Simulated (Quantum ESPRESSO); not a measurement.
# SrC₂ seen along its three axes

SrC₂ (space group I4/mmm, No. 139), a = 4.050 Å and c = 6.743 Å. Cell and atoms were relaxed with PBEsol in Quantum ESPRESSO.

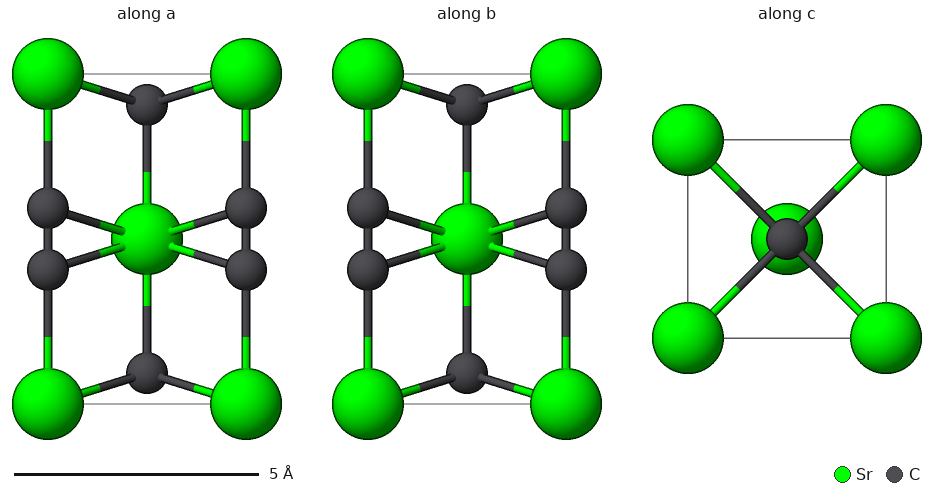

Down c the outline of the cell is a square, 4.05 Å on a side. The other two views show the cell's height c = 6.74 Å.

Atoms that lie behind one another merge in such a view: the 19 balls drawn show at 11 places down a, 11 places down b and 5 places down c.

Run time: 3.9 min on 4 MPI ranks of Arm Neoverse V1, shared host (Quantum ESPRESSO's pw.x, cell relaxation, PBEsol, SrC2, 3 atoms, k-mesh 8×8×8, cutoff 1115.7 eV).

[This study's Quantum ESPRESSO runs used version 7.5.]
